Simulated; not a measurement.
# AlN (F-43m): N_i (4-fold void), q = −3, part 2 of 2

How does the lattice of AlN (F-43m) respond to N_i (4-fold void) at charge −3, and which states lie at the filling edge? The model is a cell of 54 host atoms with 1 N put in.

Plane-wave PAW DFT, r2SCAN and PBEsol; relaxation and single points of a defect supercell at fixed charge in a uniform background.

So far: Starting point; Relaxing the atoms, r2SCAN.

### 3. Single point on the relaxed structure

Level of this step: plane-wave PAW DFT, r2SCAN; single point of a charged defect supercell on the structure relaxed with r2SCAN.

The relaxed structure is kept and the sampling changed to a 2×2×2 shifted mesh. This run also reports how far each state near the gap is spread.

The sampling is now a 2×2×2 shifted mesh.

Contents of qm3.point/input.yaml:

```yaml
crystal:
  checkpoint: "../qm3.relax.run"
  host: checkpoint
total_charge: -3
basis:
  ecutwfc: 500
  xc_grid: 2
hamiltonian:
  xc: r2scan
kpoints:
  mp_grid: { grid: [2, 2, 2], shift: [0.5, 0.5, 0.5] }
scf:
  occupations: { method: fermi_dirac, width: 0.01 }
  max_iter: 100
output:
  forces: true
  eigenvalues: true
  charged_corrections:
    epsilon: 4.64
    static_epsilon: 8.52
    defect_position: [0.25, 0.916667, 0.25]
  eigenstates: { localisation: true }
  populations: true
checkpoint:
  read: "../qm3.relax.run"
  write: "../qm3.point.run"
  compress: false
  write_wavefunctions: false
  write_every: 100000
```

The run is started by

```console
$ dft run input.yaml --threads 4 --pin off --max-ram 7536MiB --backend cpu --events-out ev --progress --plain --runs-dir out
```

Numbers of over 12 decimals in the logs are rounded to 6 here.

Output:

```text
[...]
crystal.checkpoint: the structure is that of <dir>, a `relax` run, at its step 7: its result, under r2scan at a charge of -3 e; 55 atoms read, 0 with a starting moment; crystal.structure_sha256 for this input is
[...]
Crystal: 55 atoms, lattice volume = 563.217 Å³
Basis set: ecut = 500 eV, 14331 PW (Γ), exchange–correlation on 144×144×144 points (8 copies of the dense FFT grid, shifted against one another)
Bands: 167, of which v1, the nominal top of the filled ones, is band 112 counted from 1 (111 counted from 0)
Symmetry: 1 space group operations
[...]
k-points: 4 of 8 (time reversal used)
[...]
Stability of the state it starts from, as read at its close in the unpolarized treatment: not read negative (Ritz values of 1 − χ₀K, real part plus size of imaginary part, from 0.95 to 1.4, by its mixing steps under no symmetry)
[...]
SCF iter   7: F=-25417.673353 eV  HF=-25417.673353 eV  |F-HF|=3.63e-9  |Δ(HF+E_count)|=   1.61e-8  Δρ=1.38e-6  dr2=1.01e-8  dr2_τ=1.47e-9  ethr=4.46e-11  ⟨swp⟩=16.8  Hψ=4093  notcnv=0
SCF 1 converged in 7 iterations: F = -25417.673353 eV  dr2 = 1.01e-8
[...]
SCF converged after 7 iterations
Free energy (F): -25417.673353 eV
[...]
Internal energy: -25417.673353 eV  (E = F + TS)
E sigma→0 (E₀):  -25417.673353 eV
Fermi energy:    10.286408 eV
[...]
--- Forces (eV/Å), atoms counted from 1 ---
  atom   1  Al     0.02231841     0.06698869     0.02241694
  atom   2  N     -0.07988387    -0.08707557    -0.08278462
  atom   3  Al    -0.06639088     0.09371191     0.09381787
  [... 12 atoms left out ...]
  atom  16  N     -0.07953738    -0.08274566    -0.08588993
  [... 2 atoms left out ...]
  atom  19  Al     0.09314049     0.09311660    -0.06554585
  atom  20  N     -0.00122975    -0.00332910     0.01442888
  atom  21  Al    -0.03453553    -0.03273384    -0.03414504
  [... 10 atoms left out ...]
  atom  32  N     -0.08237414    -0.08158490    -0.08113095
  atom  33  Al     0.09521542    -0.06593477     0.09420879
  atom  34  N     -0.00214479     0.01242777    -0.00140639
  [... 20 atoms left out ...]
  atom  55  N     -0.00930772    -0.01269623    -0.01126345
  max |Σ_I F_I| component: 6.43e-2 eV/Å
--- Charged-cell corrections in eV (Makov–Payne, q = -3.000 e, ε = 4.640 of the electrons, 8.520 with the ions) ---
[...]
E_corr1          = +4.884205  (monopole, q²α_M/2εL)
  F Makov-Payne    = n/a  (the rows are of the electrons' constant alone; dft place-levels tells what screens the charge)
[...]
--- Band table (eV) ---
[...]
[... further k-points left out ...]
--- Löwdin populations: 55 sites ---
  site symbol       q [e]
     0     Al      1.9063
     1      N      6.0822
     2     Al      1.8846
  [... 12 atoms left out ...]
    15      N      6.0821
  [... 2 atoms left out ...]
    18     Al      1.8846
    19      N      6.0829
    20     Al      1.8837
  [... 10 atoms left out ...]
    31      N      6.0821
    32     Al      1.8846
    33      N      6.0828
  [... 20 atoms left out ...]
    54      N      6.3130
  spilling = 0.009255 (of n_electrons = 224.000000)
```

It took 44 s on 4 threads of Arm Neoverse V1, shared host; peak memory 2.6 GiB; 2.9 min of CPU time.

Under r2SCAN at a 2×2×2 shifted mesh the largest force component on this structure is 0.10 eV/Å.

From eigenstates.tsv, first k-point; energies on the run's zero. The participation number counts the atoms that a state is spread over, of 55; bands count from 0.

| spin | band | energy (eV) | occupation | participation | largest share on | share |
| --- | --- | --- | --- | --- | --- | --- |
| both | 106 | 6.843 | 2.00 | 10.3 | N32 | 0.17 |
| both | 107 | 7.090 | 2.00 | 12.1 | N40 | 0.17 |
| both | 108 | 7.091 | 2.00 | 12.1 | N32 | 0.17 |
| both | 109 | 9.120 | 2.00 | 4.4 | N55 | 0.45 |
| both | 110 | 9.221 | 2.00 | 4.7 | N55 | 0.43 |
| both | 111 | 9.221 | 2.00 | 4.7 | N55 | 0.43 |
| both | 112 | 11.767 | 0.00 | 44.7 | Al13 | 0.03 |
| both | 113 | 11.990 | 0.00 | 48.9 | Al13 | 0.04 |
| both | 114 | 11.990 | 0.00 | 48.9 | Al13 | 0.04 |
| both | 115 | 12.170 | 0.00 | 51.1 | N48 | 0.03 |
| both | 116 | 12.722 | 0.00 | 47.4 | Al39 | 0.04 |

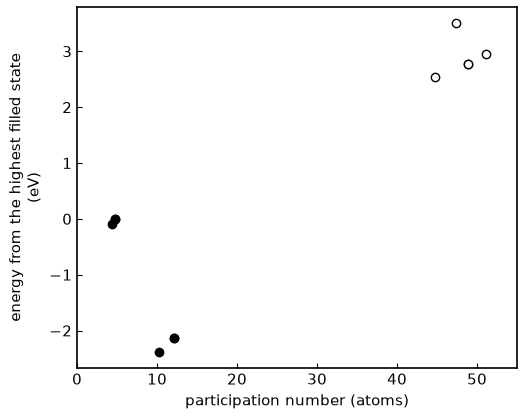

States next to the filling edge at the first k-point: energy against spread. Filled marks are occupied, open marks empty.

Under r2SCAN at the first k-point of a 2×2×2 shifted mesh, the highest filled state is spread over 5 of 55 atoms, and the lowest empty one, 2.55 eV above it, is spread over 45 of 55 atoms.

Valence electrons by atom (Löwdin), nearest atoms first, with the excess over far atoms of the same element, which can also hold differences between inequivalent host sites (the log counts sites from 0):

| atom | distance from the centre (Å) | electrons | excess |
| --- | --- | --- | --- |
| N55 | 0.01 | 6.313 | 0.222 |
| Al21 | 1.75 | 1.884 | -0.017 |
| Al33 | 1.75 | 1.885 | -0.017 |
| Al19 | 1.76 | 1.885 | -0.017 |
| Al3 | 1.76 | 1.885 | -0.017 |
| N32 | 2.41 | 6.082 | -0.009 |
| N34 | 2.41 | 6.083 | -0.008 |
| N16 | 2.42 | 6.082 | -0.008 |

### 4. Single point, PBEsol

PBEsol on the same structure is run to see how far the result rests on the functional, though not on the errors that semilocal functionals share.

Contents of qm3.pbesol/input.yaml:

```yaml
crystal:
  checkpoint: "../qm3.relax.run"
  host: checkpoint
total_charge: -3
basis:
  ecutwfc: 420
  xc_grid: 2
hamiltonian:
  xc: pbesol
kpoints:
  mp_grid: { grid: [2, 2, 2], shift: [0.5, 0.5, 0.5] }
scf:
  occupations: { method: fermi_dirac, width: 0.01 }
  max_iter: 100
output:
  forces: true
  eigenvalues: true
  charged_corrections:
    epsilon: 4.64
    static_epsilon: 8.52
    defect_position: [0.25, 0.916667, 0.25]
checkpoint:
  write: "../qm3.pbesol.run"
  compress: false
  write_wavefunctions: false
  write_every: 100000
```

Output:

```text
[...]
Crystal: 55 atoms, lattice volume = 563.217 Å³
Basis set: ecut = 420 eV, 10969 PW (Γ), exchange–correlation on 128×128×128 points (8 copies of the dense FFT grid, shifted against one another)
Bands: 167, of which v1, the nominal top of the filled ones, is band 112 counted from 1 (111 counted from 0)
Symmetry: 1 space group operations
[...]
k-points: 4 of 8 (time reversal used)
[...]
SCF iter   1: F=—  HF=-24805.764165 eV  |F-HF|=—  |Δ(HF+E_count)|=         —  Δρ=2.93e-2  dr2=6.77e0  ethr=1.77e-3  ⟨swp⟩=6.0  Hψ=3052  notcnv=0  defer=116
[...]
SCF iter   4: F=—  HF=-24803.780634 eV  |F-HF|=—  |Δ(HF+E_count)|=   3.58e-2  Δρ=9.34e-4  dr2=5.01e-3  ethr=4.68e-5  ⟨swp⟩=2.8  Hψ=846  notcnv=0  defer=50
[...]
Internal energy: -24803.779899 eV  (E = F + TS)
E sigma→0 (E₀):  -24803.779899 eV
Fermi energy:    9.969635 eV
[...]
--- Forces (eV/Å), atoms counted from 1 ---
  atom   1  Al    -0.06466556     0.02238669    -0.06507293
  atom   2  N     -0.08099038     0.12469028    -0.08330488
  atom   3  Al     0.18136355    -0.15351617    -0.15363923
  [... 12 atoms left out ...]
  atom  16  N     -0.08060483    -0.08288064     0.12560791
  [... 2 atoms left out ...]
  atom  19  Al    -0.15346082    -0.15259511     0.18131503
  atom  20  N      0.00030760    -0.00057761    -0.19063608
  atom  21  Al     0.21244400     0.21506500     0.21342243
  [... 10 atoms left out ...]
  atom  32  N      0.12844459    -0.08167082    -0.08148877
  atom  33  Al    -0.15157427     0.18123174    -0.15188214
  atom  34  N     -0.00050502    -0.19233581     0.00089195
  [... 20 atoms left out ...]
  atom  55  N     -0.01762662    -0.02194963    -0.02051236
  max |Σ_I F_I| component: 5.09e-6 eV/Å
[...]
E_corr1          = +4.884205  (monopole, q²α_M/2εL)
[...]
--- Band table (eV) ---
[...]
[... further k-points left out ...]
[key lines of the parts left out:]
SCF converged after 9 iterations
Free energy (F): -24803.779899 eV
```

Wall time 20 s (4 threads); peak memory 1.9 GiB; 78 s of CPU time.

Under PBEsol at a 2×2×2 shifted mesh the largest force component on this structure is 0.22 eV/Å, so it isn't at rest in these settings. Filled and empty levels lie 1.50 eV apart.

From the caveats of place-levels on the r2SCAN run of this state at a 2×2×2 shifted mesh, each cut to its opening words:

- charge −3: it parts from the run at its places by a charge that spreads by about 1.4 Å along one vector (1.3 Å or more is wide), by its potential at epsilon 4.64, taken [...]
- charge −3: its alignment with the host at atomic sites is doubtful: the mean over the far sites moves by +0.1326 eV from their farther parts to their nearer, more than [...]
- charge −3: its displacements don't fall off away from the defect: farther atoms stand 0.013 Å off the host's places

### 5. Outcome

```yaml
charge: −3
total_moment: none, the run has no spin polarisation
energy_gained_in_the_first_finished_relaxation_of_this_state_as_set_up: 5.96 eV, from the start as set up
largest_displacement_from_the_places_given_at_the_start_r2scan: 0.23 Å
neighbours_of_n55_r2scan: Al 1.75, Al 1.75, Al 1.75, Al 1.75, N 2.41, N 2.41, N 2.41, N 2.42, N 2.42, N 2.42 Å
highest_filled_state_at_the_first_k_point: spread over 5 of 55 atoms
lowest_empty_state_at_the_first_k_point: 2.55 eV above it, spread over 45 of 55 atoms
```

What this shows: At charge −3 the cell relaxes by 5.96 eV from its start (a figure that depends in part on that start) in its first finished relaxation; after the last one (r2SCAN) atoms stand up to 0.23 Å from the places given at the start; at the first k-point the highest filled state is spread over 5 of 55 atoms and the lowest empty one lies 2.55 eV above it. place-levels (r2SCAN) holds charge −3 at 0 μB (lowest) and 2 μB (1.62 eV over the lowest), and puts (−2/−3) at 4.34 eV above the valence top, with a gap of 3.93 eV. The energy fell by 5.962 eV from the randomly displaced start; against the sites as typed, N32 ends farthest off, by 0.23 Å, once the mean shift is taken out. Against a neutral run at the same places, place-levels reads the difference in charge as wide (1.39 Å where it is widest against the cell, wide from 1.31 Å); the carrier so read can be that of either run. Under PBEsol at a 2×2×2 shifted mesh, the place-levels run that reads this state adds a band-filling term of -0.42 eV, which it does where it finds carriers beyond a band edge of the host. Limits: r2SCAN makes the gap too small and tends to spread out bound carriers.

[Logs are printed without paths, hosts, clocks, repeated set-up lines and the standing remarks that a program may print on its own settings, such as how far it seeks lower states.]

[Hosts, paths, dates, database ids (printed as entryN), source tags and the programs' standing remarks are cut or masked in the printed files.]

[A defect's name tells the site on which it was built; relaxed atoms can leave that site.]

[For some hosts the program warned that the k-mesh of the response run may be too coarse for force constants and the static dielectric constant; such warnings are not shown here.]
